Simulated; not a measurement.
# C6H11+: single points with varied inputs

Aim: run C6H11+ under a spread of inputs, and see what each costs and gives.

The runs use an electronic-structure code, Gaussian basis; the settings change from run to run.

**1. The geometry**

An earlier PBE0-D4 in a triple-zeta def2 set relaxation fixed the geometry.

SMILES `C[C+]1CCCC1`, 17 atoms, charge 1, spin multiplicity 1.

Atoms are counted from 1 here; the program's logs count them from 0.

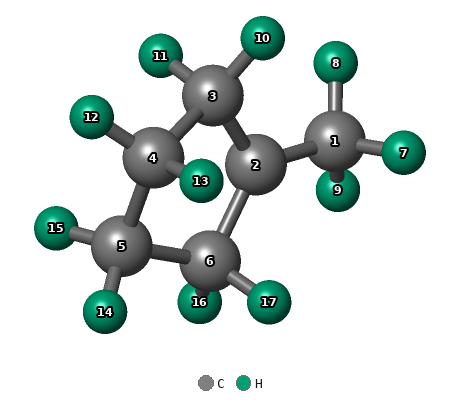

The geometry (carbon grey, hydrogen teal); atoms are numbered from 1 in the order of the file.

**2. B3LYP/def2-TZVPD**

Contents of in.yaml:

```yaml
crystal:
  periodic: [false, false, false]
  atoms:
    - {symbol: C, position_ang: [-0.771339, -1.630843, 1.236760]}
    - {symbol: C, position_ang: [-0.287131, -0.553436, 0.395887]}
    - {symbol: C, position_ang: [0.756611, -0.687537, -0.605416]}
    - {symbol: C, position_ang: [1.183220, 0.734705, -0.971605]}
    - {symbol: C, position_ang: [-0.098051, 1.537213, -0.744909]}
    - {symbol: C, position_ang: [-0.737002, 0.829766, 0.452321]}
    - {symbol: H, position_ang: [-0.083276, -1.647652, 2.102123]}
    - {symbol: H, position_ang: [-0.662334, -2.609868, 0.765989]}
    - {symbol: H, position_ang: [-1.774800, -1.466152, 1.626932]}
    - {symbol: H, position_ang: [1.514633, -1.445383, -0.392890]}
    - {symbol: H, position_ang: [0.159331, -1.114162, -1.445621]}
    - {symbol: H, position_ang: [1.566628, 0.805744, -1.987660]}
    - {symbol: H, position_ang: [1.975959, 1.062347, -0.293478]}
    - {symbol: H, position_ang: [0.078709, 2.594559, -0.557895]}
    - {symbol: H, position_ang: [-0.763233, 1.460060, -1.609142]}
    - {symbol: H, position_ang: [-1.807037, 0.953863, 0.636713]}
    - {symbol: H, position_ang: [-0.250889, 1.176776, 1.391880]}
basis:
  gaussian: {orbitals: def2-TZVPD}
total_charge: 1
hamiltonian: {xc: {name: B3LYP}}
```

Launch:

```console
$ dft run in.yaml --threads 4 --pin off --events-out ev --progress --plain --max-ram 11315MiB
```

The program printed:

```text
Functional definition: B3LYP
  name "B3LYP"
  cite "Stephens, Devlin, Chabalowski & Frisch, J. Phys. Chem. 98, 11623 (1994) doi:10.1021/j100096a001"
  cite "Becke, Phys. Rev. A 38, 3098 (1988) doi:10.1103/PhysRevA.38.3098"
  cite "Lee, Yang & Parr, Phys. Rev. B 37, 785 (1988) doi:10.1103/PhysRevB.37.785"
  cite "Vosko, Wilk & Nusair, Can. J. Phys. 58, 1200 (1980) doi:10.1139/p80-159"
  parameter a0 = 0.2
  parameter ax = 0.72
  parameter ac = 0.81
  exchange = (1 - a0 - ax)*slater_x + ax*b88_x + a0*exact_x
  correlation = (1 - ac)*vwn_rpa_c + ac*lyp_c
1605 factors; their error is unknown
mean field evaluation 1: about -6375.0738 eV, gradient 9.6e1 eV
mean field evaluation 2: about -6358.4721 eV, gradient 1.2e2 eV
mean field evaluation 4: about -6396.3348 eV, gradient 7.6e0 eV
mean field evaluation 8: about -6396.4635 eV, gradient 1.2e-1 eV
mean field evaluation 16: about -6396.4030 eV, gradient 1.9e-4 eV
mean field -6396.40298088 eV, -235.0634739097 hartree, gradient 2.3e-5 eV, S^2 0.000000; 0 other end points of the search recorded, 0 dependent functions left out
reference -6396.40326685 eV, -235.0634844190 hartree; 23, 23 occupied and 298, 298 virtual orbitals, 1605 factors
Total energy: -6396.40326685 eV, -235.0634844190 hartree
```

Run time: 5.5 s. Hardware: 4 threads of Arm Neoverse V1, shared host; peak memory 0.73 GiB.

**3. revPBE0/ANO-RCC-VTZP**

This run has charge +2, multiplicity 2, restricted open-shell orbitals, a point charge of -1.00 e beside it, the search for lower states set to full.

Edit in.yaml of step 2 so:

```diff
@@ -21,4 +21,6 @@
 basis:
-  gaussian: {orbitals: def2-TZVPD}
-total_charge: 1
-hamiltonian: {xc: {name: B3LYP}}
+  gaussian: {orbitals: ANO-RCC-VTZP, point_charges: [{charge: -1.00, position_ang: [6.151, 0.054, 0.569]}]}
+total_charge: 2
+magnetization: {spin_polarized: false, initial_magnetization: 1}
+hamiltonian: {xc: {name: revPBE0}}
+scf: {lower_state_search: full}
```

The command is unchanged.

The program printed (excerpt; [...] marks lines left out):

```text
Functional definition: revPBE0
  name "revPBE0"
  cite "Zhang & Yang, Phys. Rev. Lett. 80, 890 (1998) doi:10.1103/PhysRevLett.80.890"
  cite "Adamo & Barone, J. Chem. Phys. 110, 6158 (1999) doi:10.1063/1.478522"
  cite "Perdew, Burke & Ernzerhof, Phys. Rev. Lett. 77, 3865 (1996) doi:10.1103/PhysRevLett.77.3865"
[...]
1983 factors; their error is unknown
[...]
mean field -6384.82757908 eV, -234.6380857395 hartree, gradient 1.4e-5 eV, S^2 0.750000; 13 other end points of the search recorded, 0 dependent functions left out
reference -6384.82761778 eV, -234.6380871620 hartree; 23, 22 occupied and 311, 312 virtual orbitals, 1983 factors
Total energy: -6384.82761778 eV, -234.6380871620 hartree
Relativity: scalar
```

Run time: 84 s. Hardware: 4 threads of Arm Neoverse V1, shared host; peak memory 2.2 GiB.

**4. wB97X-V/cc-pVDZ**

Options: unrestricted orbitals, atoms shaken by 0.03 Å, density fitting with def2-universal-jkfit.

Contents of in.yaml:

```yaml
crystal:
  periodic: [false, false, false]
  atoms:
    - {symbol: C, position_ang: [-0.766874, -1.605205, 1.228003]}
    - {symbol: C, position_ang: [-0.297052, -0.494324, 0.408197]}
    - {symbol: C, position_ang: [0.779483, -0.684876, -0.565270]}
    - {symbol: C, position_ang: [1.222485, 0.687791, -0.976263]}
    - {symbol: C, position_ang: [-0.092643, 1.578031, -0.746161]}
    - {symbol: C, position_ang: [-0.761888, 0.862070, 0.437783]}
    - {symbol: H, position_ang: [-0.069937, -1.630978, 2.089508]}
    - {symbol: H, position_ang: [-0.627200, -2.600785, 0.751856]}
    - {symbol: H, position_ang: [-1.767468, -1.440002, 1.615281]}
    - {symbol: H, position_ang: [1.517042, -1.398198, -0.416522]}
    - {symbol: H, position_ang: [0.091645, -1.113949, -1.476959]}
    - {symbol: H, position_ang: [1.581613, 0.764170, -1.973234]}
    - {symbol: H, position_ang: [2.032949, 1.050235, -0.257855]}
    - {symbol: H, position_ang: [0.070904, 2.585155, -0.563747]}
    - {symbol: H, position_ang: [-0.755355, 1.435096, -1.612346]}
    - {symbol: H, position_ang: [-1.848144, 0.923170, 0.645681]}
    - {symbol: H, position_ang: [-0.269376, 1.150526, 1.387139]}
basis:
  gaussian: {orbitals: cc-pVDZ, fitting: {mean_field: def2-universal-jkfit}}
total_charge: 1
magnetization: {spin_polarized: true, initial_magnetization: 0}
hamiltonian: {xc: {name: wB97X-V}}
```

Same command.

The program printed (excerpt; [...] marks lines left out):

```text
Functional definition: wB97X-V
  name "wB97X-V"
  cite "Mardirossian & Head-Gordon, Phys. Chem. Chem. Phys. 16, 9904 (2014) doi:10.1039/C3CP54374A"
  cite "Becke, J. Chem. Phys. 107, 8554 (1997) doi:10.1063/1.475007"
  cite "Vydrov & Van Voorhis, J. Chem. Phys. 133, 244103 (2010) doi:10.1063/1.3521275"
[...]
      + integral(e_c_pw_opposite_spin*poly(b97_u_opposite, cos0, cos1)) + vv10(b, c)
648 factors; integrals over basis functions are off by at most 2.6e-1 eV
648 factors; integrals over basis functions are off by at most 3.2e-7 eV
[...]
mean field -6392.14848830 eV, -234.9071241912 hartree, gradient 4.1e-5 eV, S^2 0.000000; 0 other end points of the search recorded, 0 dependent functions left out
reference -6392.14848645 eV, -234.9071241231 hartree; 23, 23 occupied and 116, 116 virtual orbitals, 648 factors
Total energy: -6392.14848645 eV, -234.9071241231 hartree
```

Wall time 8 s (4 threads of Arm Neoverse V1, shared host); peak memory 0.57 GiB.

⟨S²⟩ 0.000.

**5. r2SCANh/6-31G***

Set apart from the defaults: charge +2, multiplicity 2, restricted open-shell orbitals, density fitting with def2-universal-jkfit, a grid of angular degree 47.

Contents of in.yaml:

```yaml
crystal:
  periodic: [false, false, false]
  atoms:
    - {symbol: C, position_ang: [-0.771339, -1.630843, 1.236760]}
    - {symbol: C, position_ang: [-0.287131, -0.553436, 0.395887]}
    - {symbol: C, position_ang: [0.756611, -0.687537, -0.605416]}
    - {symbol: C, position_ang: [1.183220, 0.734705, -0.971605]}
    - {symbol: C, position_ang: [-0.098051, 1.537213, -0.744909]}
    - {symbol: C, position_ang: [-0.737002, 0.829766, 0.452321]}
    - {symbol: H, position_ang: [-0.083276, -1.647652, 2.102123]}
    - {symbol: H, position_ang: [-0.662334, -2.609868, 0.765989]}
    - {symbol: H, position_ang: [-1.774800, -1.466152, 1.626932]}
    - {symbol: H, position_ang: [1.514633, -1.445383, -0.392890]}
    - {symbol: H, position_ang: [0.159331, -1.114162, -1.445621]}
    - {symbol: H, position_ang: [1.566628, 0.805744, -1.987660]}
    - {symbol: H, position_ang: [1.975959, 1.062347, -0.293478]}
    - {symbol: H, position_ang: [0.078709, 2.594559, -0.557895]}
    - {symbol: H, position_ang: [-0.763233, 1.460060, -1.609142]}
    - {symbol: H, position_ang: [-1.807037, 0.953863, 0.636713]}
    - {symbol: H, position_ang: [-0.250889, 1.176776, 1.391880]}
basis:
  gaussian: {orbitals: "6-31G*", fitting: {mean_field: def2-universal-jkfit}, final_grid: {core_spheres: 20, valence_spheres: 16, degree: 47}}
total_charge: 2
magnetization: {spin_polarized: false, initial_magnetization: 1}
hamiltonian: {xc: {name: r2SCANh}}
```

Launched as before.

The program printed (excerpt; [...] marks lines left out):

```text
Functional definition: r2SCANh
  name "r2SCANh"
  cite "Bursch, Neugebauer, Ehlert & Grimme, J. Chem. Phys. 156, 134105 (2022) doi:10.1063/5.0086040"
  cite "Furness, Kaplan, Ning, Perdew & Sun, J. Phys. Chem. Lett. 11, 8208 (2020) doi:10.1021/acs.jpclett.0c02405"
  cite "Furness, Kaplan, Ning, Perdew & Sun, J. Phys. Chem. Lett. 11, 9248 (2020) doi:10.1021/acs.jpclett.0c03077"
  parent r2scan
[...]
648 factors; integrals over basis functions are off by at most 4.9e-2 eV
[...]
mean field -6373.38103409 eV, -234.2174329700 hartree, gradient 9.7e-6 eV, S^2 0.750000; 12 other end points of the search recorded, 0 dependent functions left out
reference -6373.38104132 eV, -234.2174332356 hartree; 23, 22 occupied and 89, 90 virtual orbitals, 648 factors
Total energy: -6373.38104132 eV, -234.2174332356 hartree
```

Run time: 17 s. Hardware: 4 threads of Arm Neoverse V1, shared host; peak memory 0.4 GiB.

**6. rPW86-PBE/6-31G***

Set apart from the defaults: multiplicity 3.

Edit in.yaml of step 5 so:

```diff
@@ -21,5 +21,6 @@
 basis:
-  gaussian: {orbitals: "6-31G*", fitting: {mean_field: def2-universal-jkfit}, final_grid: {core_spheres: 20, valence_spheres: 16, degree: 47}}
-total_charge: 2
-magnetization: {spin_polarized: false, initial_magnetization: 1}
-hamiltonian: {xc: {name: r2SCANh}}
+  gaussian: {orbitals: "6-31G*"}
+total_charge: 1
+magnetization: {spin_polarized: true, initial_magnetization: 2}
+hamiltonian: {xc: {name: rPW86-PBE}}
+output: {forces: true}
```

Launched as before.

The program printed (excerpt; [...] marks lines left out):

```text
Functional definition: rPW86-PBE
  name "rPW86-PBE"
  cite "Murray, Lee & Langreth, J. Chem. Theory Comput. 5, 2754 (2009) doi:10.1021/ct900365q"
  cite "Perdew, Burke & Ernzerhof, Phys. Rev. Lett. 77, 3865 (1996) doi:10.1103/PhysRevLett.77.3865"
  parent pbe
[...]
1482 factors; their error is unknown
[...]
mean field -6404.32153079 eV, -235.3544752516 hartree, gradient 3.5e-6 eV, S^2 2.003952; 10 other end points of the search recorded, 0 dependent functions left out
[...]
reference -6404.32161912 eV, -235.3544784976 hartree; 24, 22 occupied and 88, 90 virtual orbitals, 1482 factors
Total energy: -6404.32161912 eV, -235.3544784976 hartree
Atom 0 at    -0.771339    -1.630843     1.236760 Å, force     1.782381     0.757423     0.475927 eV/Å
Atom 1 at    -0.287131    -0.553436     0.395887 Å, force    -0.475793    -2.068799     1.793844 eV/Å
[...]
Atom 7 at    -0.662334    -2.609868     0.765989 Å, force    -0.612363    -0.616960    -0.404271 eV/Å
Atom 8 at    -1.774800    -1.466152     1.626932 Å, force    -0.887544    -0.286857     0.111789 eV/Å
Atom 9 at     1.514633    -1.445383    -0.392890 Å, force     0.306327    -0.208034     0.424572 eV/Å
Atom 10 at     0.159331    -1.114162    -1.445621 Å, force     0.813113    -0.093757    -0.763133 eV/Å
Atom 11 at     1.566628     0.805744    -1.987660 Å, force     0.053411     0.029246    -0.337733 eV/Å
Atom 12 at     1.975959     1.062347    -0.293478 Å, force     0.340909     0.150781     0.608641 eV/Å
Atom 13 at     0.078709     2.594559    -0.557895 Å, force    -0.406831     1.079592     0.022131 eV/Å
Atom 14 at    -0.763233     1.460060    -1.609142 Å, force    -0.190834     0.379935    -0.805672 eV/Å
Atom 15 at    -1.807037     0.953863     0.636713 Å, force    -0.374190     0.476467    -0.205465 eV/Å
Atom 16 at    -0.250889     1.176776     1.391880 Å, force     0.084764     0.340624     0.677292 eV/Å
Dipole moment:    -0.042333     0.127289     0.053573 e Å
```

Run time: 20 s. Hardware: 4 threads of Arm Neoverse V1, shared host; peak memory 0.46 GiB.

Largest force 2.779 eV/Å, ⟨S²⟩ 2.004.

**7. CAM-B3LYP/def2-SVPD**

Edit in.yaml of step 6 so:

```diff
@@ -21,6 +21,5 @@
 basis:
-  gaussian: {orbitals: "6-31G*"}
+  gaussian: {orbitals: def2-SVPD}
 total_charge: 1
-magnetization: {spin_polarized: true, initial_magnetization: 2}
-hamiltonian: {xc: {name: rPW86-PBE}}
+hamiltonian: {xc: {name: CAM-B3LYP}}
 output: {forces: true}
```

The command is unchanged.

The program printed (excerpt; [...] marks lines left out):

```text
Functional definition: CAM-B3LYP
  name "CAM-B3LYP"
  cite "Yanai, Tew & Handy, Chem. Phys. Lett. 393, 51 (2004) doi:10.1016/j.cplett.2004.06.011"
  cite "Iikura, Tsuneda, Yanai & Hirao, J. Chem. Phys. 115, 3540 (2001) doi:10.1063/1.1383587"
  cite "Becke, Phys. Rev. A 38, 3098 (1988) doi:10.1103/PhysRevA.38.3098"
  cite "Lee, Yang & Parr, Phys. Rev. B 37, 785 (1988) doi:10.1103/PhysRevB.37.785"
  cite "Vosko, Wilk & Nusair, Can. J. Phys. 58, 1200 (1980) doi:10.1139/p80-159"
[...]
  # Exact exchange under (alpha + beta erf(omega r))/r, Becke's under what is left of 1/r.
[...]
1718 factors; their error is unknown
700 factors; integrals over basis functions are off by at most 1.7e-6 eV
[...]
mean field -6385.61997009 eV, -234.6672055723 hartree, gradient 3.1e-5 eV, S^2 0.000000; 0 other end points of the search recorded, 0 dependent functions left out
[...]
Atom 7 at    -0.662334    -2.609868     0.765989 Å, force     0.011694    -0.176957    -0.087593 eV/Å
Atom 8 at    -1.774800    -1.466152     1.626932 Å, force    -0.199741     0.028072     0.074029 eV/Å
Atom 9 at     1.514633    -1.445383    -0.392890 Å, force     0.138364    -0.124256     0.054647 eV/Å
Atom 10 at     0.159331    -1.114162    -1.445621 Å, force    -0.067836    -0.046705    -0.072241 eV/Å
Atom 11 at     1.566628     0.805744    -1.987660 Å, force     0.079942     0.018111    -0.193506 eV/Å
Atom 12 at     1.975959     1.062347    -0.293478 Å, force     0.141466     0.071464     0.106179 eV/Å
Atom 13 at     0.078709     2.594559    -0.557895 Å, force     0.033468     0.208456     0.029581 eV/Å
Atom 14 at    -0.763233     1.460060    -1.609142 Å, force    -0.107656     0.000610    -0.159079 eV/Å
Atom 15 at    -1.807037     0.953863     0.636713 Å, force    -0.197798     0.007530     0.015210 eV/Å
Atom 16 at    -0.250889     1.176776     1.391880 Å, force     0.055831     0.019377     0.105040 eV/Å
Dipole moment:    -0.145806    -0.363955     0.293622 e Å
```

It took 5.5 s on 4 threads of Arm Neoverse V1, shared host; peak memory 0.78 GiB.

Largest force 0.215 eV/Å.

**8. wB97X-V/cc-pVTZ-DK**

Options: high accuracy, the search for lower states set to light.

Edit in.yaml of step 7 so:

```diff
@@ -21,5 +21,7 @@
 basis:
-  gaussian: {orbitals: def2-SVPD}
+  gaussian: {orbitals: cc-pVTZ-DK}
 total_charge: 1
-hamiltonian: {xc: {name: CAM-B3LYP}}
+hamiltonian: {xc: {name: wB97X-V}}
+accuracy: high
+scf: {lower_state_search: light}
 output: {forces: true}
```

The command is unchanged.

The program printed (excerpt; [...] marks lines left out):

```text
Functional definition: wB97X-V
  name "wB97X-V"
  cite "Mardirossian & Head-Gordon, Phys. Chem. Chem. Phys. 16, 9904 (2014) doi:10.1039/C3CP54374A"
  cite "Becke, J. Chem. Phys. 107, 8554 (1997) doi:10.1063/1.475007"
  cite "Vydrov & Van Voorhis, J. Chem. Phys. 133, 244103 (2010) doi:10.1063/1.3521275"
[...]
      + integral(e_c_pw_opposite_spin*poly(b97_u_opposite, cos0, cos1)) + vv10(b, c)
6129 factors; integrals over basis functions are off by at most 1.3e-8 eV
597 factors; integrals over basis functions are off by at most 2.7e-9 eV
[...]
mean field -6396.86013700 eV, -235.0802740873 hartree, gradient 2.6e-8 eV, S^2 0.000000; 0 other end points of the search recorded, 0 dependent functions left out
[...]
reference -6396.86013678 eV, -235.0802740791 hartree; 23, 23 occupied and 311, 311 virtual orbitals, 6129 factors
Total energy: -6396.86013678 eV, -235.0802740791 hartree
[...]
Atom 7 at    -0.662334    -2.609868     0.765989 Å, force    -0.012837     0.003144    -0.023796 eV/Å
Atom 8 at    -1.774800    -1.466152     1.626932 Å, force    -0.019256     0.006063    -0.014303 eV/Å
Atom 9 at     1.514633    -1.445383    -0.392890 Å, force     0.008219     0.020752     0.029651 eV/Å
Atom 10 at     0.159331    -1.114162    -1.445621 Å, force    -0.006917     0.017956     0.037463 eV/Å
Atom 11 at     1.566628     0.805744    -1.987660 Å, force     0.000241    -0.003331    -0.013455 eV/Å
Atom 12 at     1.975959     1.062347    -0.293478 Å, force     0.005166     0.015693     0.009544 eV/Å
Atom 13 at     0.078709     2.594559    -0.557895 Å, force     0.005203     0.012797     0.008298 eV/Å
Atom 14 at    -0.763233     1.460060    -1.609142 Å, force    -0.000029    -0.003285    -0.019917 eV/Å
Atom 15 at    -1.807037     0.953863     0.636713 Å, force    -0.002971    -0.018675    -0.032218 eV/Å
Atom 16 at    -0.250889     1.176776     1.391880 Å, force     0.005747    -0.035472    -0.024694 eV/Å
Dipole moment:    -0.145944    -0.361930     0.292017 e Å
```

Run time: 98 s. Hardware: 4 threads of Arm Neoverse V1, shared host; peak memory 4.6 GiB.

Largest force 0.365 eV/Å.

**9. B2PLYP/def2-SVPD**

Edit in.yaml of step 8 so:

```diff
@@ -21,7 +21,4 @@
 basis:
-  gaussian: {orbitals: cc-pVTZ-DK}
+  gaussian: {orbitals: def2-SVPD}
 total_charge: 1
-hamiltonian: {xc: {name: wB97X-V}}
-accuracy: high
-scf: {lower_state_search: light}
-output: {forces: true}
+hamiltonian: {xc: {name: B2PLYP}}
```

Same command.

The program printed (excerpt; [...] marks lines left out):

```text
Functional definition: B2PLYP
  name "B2PLYP"
  cite "Grimme, J. Chem. Phys. 124, 034108 (2006) doi:10.1063/1.2148954"
  cite "Becke, Phys. Rev. A 38, 3098 (1988) doi:10.1103/PhysRevA.38.3098"
  cite "Lee, Yang & Parr, Phys. Rev. B 37, 785 (1988) doi:10.1103/PhysRevB.37.785"
[...]
2081 factors; integrals over basis functions are off by at most 8.9e-4 eV
[...]
mean field -6374.54278931 eV, -234.2601266867 hartree, gradient 4.7e-6 eV, S^2 0.000000; 0 other end points of the search recorded, 0 dependent functions left out
6 core orbitals not correlated: weight in the atoms' cores, before any rotation towards them, 1.000 or more for the frozen orbitals, at most 0.000 for the correlated occupied ones
reference -6374.54296488 eV, -234.2601331390 hartree; 17, 17 occupied and 185, 185 virtual orbitals, 2081 factors
second order -28.03648350 eV of doubles, -0.00000000 eV of singles
Total energy: -6382.11281543 eV, -234.5383200155 hartree
```

Wall time 6 s (4 threads of Arm Neoverse V1, shared host); peak memory 0.72 GiB.

**10. The runs in one table**

| level | charge | multiplicity | geometry | functions | energy (eV) | time |
| --- | --- | --- | --- | --- | --- | --- |
| B3LYP/def2-TZVPD | 1 | 1 | relaxed | 321 | -6396.403 | 5.5 s |
| revPBE0/ANO-RCC-VTZP | 2 | 2 | relaxed, point charge | 334 | -6384.828 | 84 s |
| wB97X-V/cc-pVDZ | 1 | 1 | shaken | 139 | -6392.148 | 8 s |
| r2SCANh/6-31G* | 2 | 2 | relaxed | 112 | -6373.381 | 17 s |
| rPW86-PBE/6-31G* | 1 | 3 | relaxed | 112 | -6404.322 | 20 s |
| CAM-B3LYP/def2-SVPD | 1 | 1 | relaxed | 208 | -6385.620 | 5.5 s |
| wB97X-V/cc-pVTZ-DK | 1 | 1 | relaxed | 334 | -6396.860 | 98 s |
| B2PLYP/def2-SVPD | 1 | 1 | relaxed | 208 | -6382.113 | 6 s |

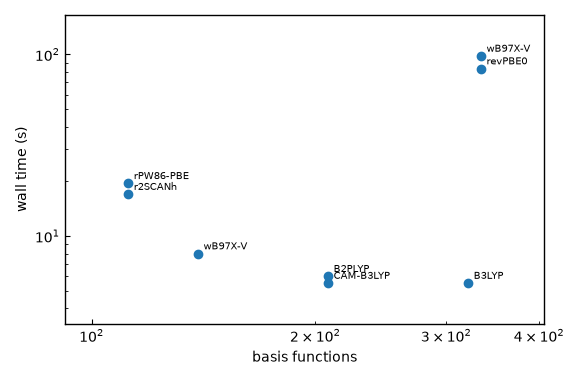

Wall time against the number of basis functions (shared host).

**11. What came out**

| quantity | value |
| --- | --- |
| runs | 8 |
| quickest | B3LYP/def2-TZVPD, 5.5 s |
| slowest | wB97X-V/cc-pVTZ-DK, 98 s |
| spread of total energies, same state and geometry | 14.7 eV |

In words: Run time spans a factor of 18, from B3LYP/def2-TZVPD to wB97X-V/cc-pVTZ-DK. The jobs differ in tasks and options as well as level. The totals spread over 15 eV; they can't be compared across methods or bases. At the PBE0-D4/def2-TZVP geometry and in the same state, the sound runs without point charges leave forces up to 0.36 eV/Å (wB97X-V/cc-pVTZ-DK).
